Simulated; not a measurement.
# Absorption coefficient of ZrO₂

ZrO₂, monoclinic, space group P2₁/c (No. 14), with a = 5.128 Å, b = 5.211 Å, c = 5.296 Å and β = 99.6°. The response was computed with PBEsol, for independent particles, on a mesh of 4 × 4 × 4 k-points with the bands interpolated in between, with Gaussian lines of 0.17 eV full width. The curve follows from the dielectric function for the field along z.

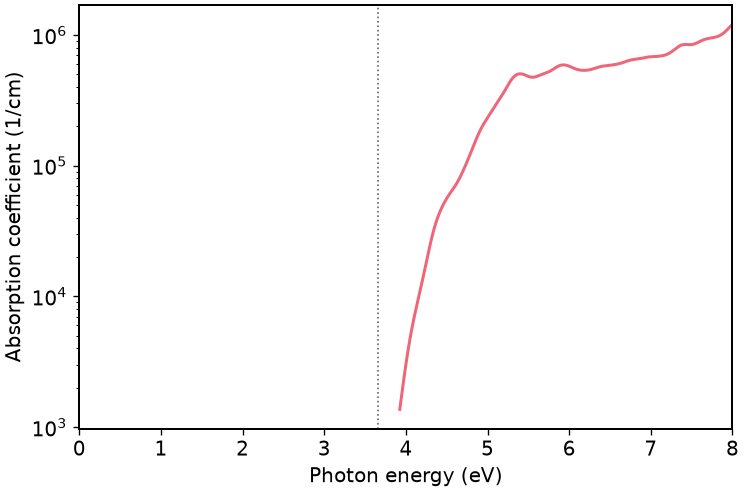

The dotted line marks the smallest vertical gap, 3.65 eV. The absorption curve is drawn from 3.9 eV on, since nearer the gap the width of the lines shapes it. At 5.0 eV the coefficient is 230000 per cm, so the intensity falls to 1/e within 42.9 nm.

The attraction between electron and hole is left out; it would move strength to lower energies. Local fields are left out too. PBEsol as a rule gives too small a gap, so direct absorption probably starts at a higher energy in the real crystal.

Measured cost: 68 s on 4 threads of Arm Neoverse V1, shared host (SCF, optical response and bands, PBEsol, ZrO2, 12 atoms, k-mesh 4×4×4, cutoff 420 eV, dense mesh 4×4×4).
